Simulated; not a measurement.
# Optical spectrum of GaP, level by level, part 2 of 2

Aim: to see which settings the spectrum of GaP depends on, and what each costs.

DFT, PBE, plane-wave PAW, default files, scalar-relativistic, independent-particle optical response without local fields.

So far. Step 5 (Spin-orbit coupling): ε∞ stays at 10.9, the least direct gap goes from 1.83 to 1.80 eV, the onset stays at 1.91 eV and the main peak stays at 4.48 eV, at 2.7 times the base run's time. Step 6 (Line shape, Methfessel-Paxton): ε∞ stays at 10.9, the least direct gap stays at 1.83 eV, the onset goes from 1.91 to 1.90 eV and the main peak goes from 4.48 to 4.49 eV, at about the same cost.

**7. Sum at the mesh points, shifted, 10×10×10**

How good is the plain sum over mesh points?

Contents of input.yaml:

```yaml
crystal:
  lattice:
    - [0.0, 2.72525, 2.72525]
    - [2.72525, 0.0, 2.72525]
    - [2.72525, 2.72525, 0.0]
  atoms:
    - { symbol: Ga, position: [0.0, 0.0, 0.0] }
    - { symbol: P, position: [0.75, 0.75, 0.75] }
kpoints:
  mp_grid: { grid: [7, 7, 7] }
scf:
  occupations: { method: fixed }
hamiltonian:
  xc: pbe
  pseudopotentials: { kind: paw }
output:
  optics:
    e_range: [0, 40]
    de: 0.05
    sigma: 0.1
    nscf_kmesh: { grid: [10, 10, 10], shift: [0.5, 0.5, 0.5] }
    kdotp_interpolation: "off"
    bands: auto
```

Launch:

```console
dft run input.yaml --threads 2 --pin off --max-ram 5120MiB --backend cpu --events-out ev --progress --plain --runs-dir out
```

Numbers of over 12 decimals in the logs are rounded to 6 here.

The program printed:

```text
[...]
Crystal: 2 atoms, lattice volume = 40.481 Å³
Basis set: ecut = 420 eV, 749 PW (Γ)
Bands: 13, of which v1, the nominal top of the filled ones, is band 9 counted from 1 (8 counted from 0)
[...]
k-points: 20 of 343 (time reversal used)
[...]
SCF 1 converged in 9 iterations: F = -4539.544212 eV  dr2 = 8.11e-12
[...]
SCF converged after 9 iterations
Free energy (F): -4539.544212 eV
[...]
Fermi energy:    7.087828 eV
[...]
(head of the table of spectra)
# eps_inf(xx yy zz) = 10.895358 10.895358 10.895358
# eps_inf_bands = all
# eps_inf_summed_bands(xx yy zz) = 10.863638 10.863638 10.863638
# eps_inf_completed(xx yy zz) = 10.895358 10.895358 10.895358
# k_sum = mesh_points (output.optics.kdotp_interpolation: off)
# eps_inf_relative_error = 0.0011
# f_sum_n_eff(xx yy zz) = 9.852078 9.852078 9.852078 of n_electrons = 18.000000
# f_sum_n_eff_momentum_only(xx yy zz) = 9.374127 9.374127 9.374127
# n_bands = 44
# n_bands_set_by = photon_energy
# valid_up_to_ev = 43.597240
# evaluated_top_ev = 62.550000
# all_electron_strengths = true
# band_completion = completed
# lanczos_steps = 6
# wanted_up_to_ev = 32.466329
```

It took 8.6 s on 2 threads of Intel Xeon Platinum 8488C (Sapphire Rapids), shared host; peak memory 0.48 GiB; 16 s of CPU time.

Numbers from this step:

| Item | Value |
| --- | --- |
| electronic dielectric constant ε∞, mean over x, y and z (by symmetry where fewer were run) | 10.90 |
| centre of weight of the strongest loss peak in the window | 15.92 eV |
| least direct gap on the mesh | 2.125 eV |
| spectra valid up to | 43.60 eV |
| electrons in the f-sum | 9.852 |

The sum runs over mesh points 0.20 Å⁻¹ apart with no interpolation, so peaks are partly noise of the mesh and static values carry its error.

The Im ε has structure finer than the step of the table below, so its rows give means over 5 eV, whole bins alone (the curve runs from 0 to 40 eV). Peaks (eV: height): base run 4.5: 41.8; sum at the mesh points, shifted, 10×10×10 3.2: 16.0, 4.7: 40.8, 5.5: 18.7.

The runs together. The Im ε by photon energy; means over each step:

```csv
photon energy (eV),base run,"sum at the mesh points, shifted, 10×10×10"
5,12.5,12.5
10,1.56,1.59
15,0.282,0.285
20,0.177,0.178
25,0.109,0.108
30,0.0969,0.0976
35,0.0736,0.0728
```

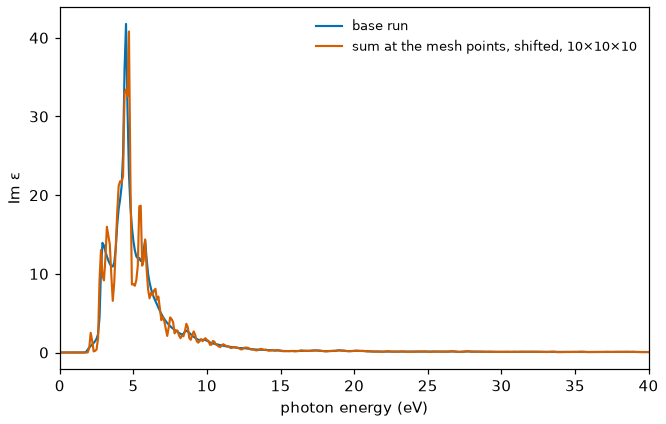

Im ε against photon energy.

ε∞ stays at 10.9, the least direct gap goes from 1.83 to 2.12 eV and the centre of weight of the strongest loss peak goes from 16.0 to 15.9 eV, in 52 % of the base run's time.

**8. Runs side by side**

Missteps, static runs and runs along another axis are left out of this table.

Times are for 2 threads of Intel Xeon Platinum 8488C (Sapphire Rapids), shared host. Results by setting:

```csv
no.,run,least direct gap on the mesh (eV),"electronic dielectric constant ε∞, mean over x, y and z (by symmetry where fewer were run)",time,memory (GiB)
1,spectrum,1.828,10.89,17 s,0.7
2,"cutoff, 300 eV",1.837,10.85,14 s,0.67
3,spin-orbit coupling,1.801,10.89,44 s,1.0
4,"line shape, Methfessel-Paxton",1.828,10.89,14 s,0.71
5,"sum at the mesh points, shifted, 10×10×10 (k not converged)",2.125,10.90,8.6 s,0.48
```

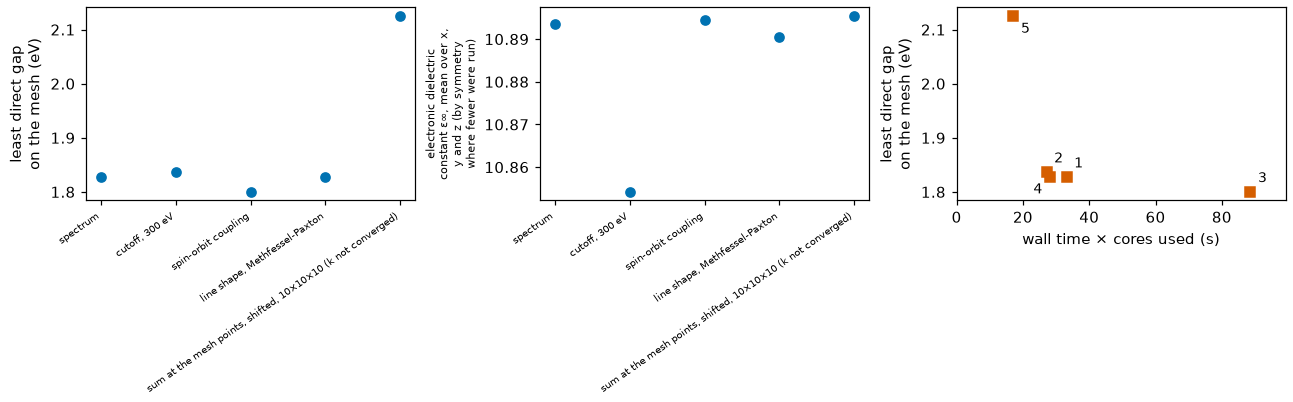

The series as plots; the last panel sets the first result against cost, with the runs numbered as in the table.

**9. Summary of results**

| Quantity | Value |
| --- | --- |
| electronic dielectric constant ε∞, mean over x, y and z (by symmetry where fewer were run) (independent particles) | 10.9 |
| absorption onset, first axis (α over 10⁴ cm⁻¹, or the direct gap if that lies higher) | 1.91 eV |
| main peak of Im epsilon, first axis | 4.48 eV |
| centre of weight of the strongest loss peak in the window, first axis | 16.0 eV |
| photocurrent from vertical transitions in a film 500 nm thick on a perfect mirror (two passes), AM1.5G, no front reflection, all carriers collected | 16.7 mA/cm² |

**Reading.** ε∞ changes by under 1 % in “cutoff, 300 eV”, “line shape, Methfessel-Paxton”, “sum at the mesh points, shifted, 10×10×10” and “spin-orbit coupling”. The absorption coefficient passes 10⁴ cm⁻¹ at 1.91 eV, inside the visible range. Across the runs of step 8 the least direct gap on the mesh runs from 1.80 eV (spin-orbit coupling) to 2.12 eV (sum at the mesh points, shifted, 10×10×10 (k not converged)), while the wall time spans a factor of 5.2. Excitons and phonon-assisted transitions are missing, and so are local fields; PBE gaps are as a rule too small, which pulls the onset down and ε∞ up. In the base run ε includes the program's bounded estimate of what the bands above those summed add.

[Logs are printed without paths, hosts, clocks, repeated set-up lines and the standing remarks that a program may print on its own settings, such as how far it seeks lower states.]

[Hosts, paths, dates, database ids (printed as entryN), source tags and the programs' standing remarks are cut or masked in the printed files.]
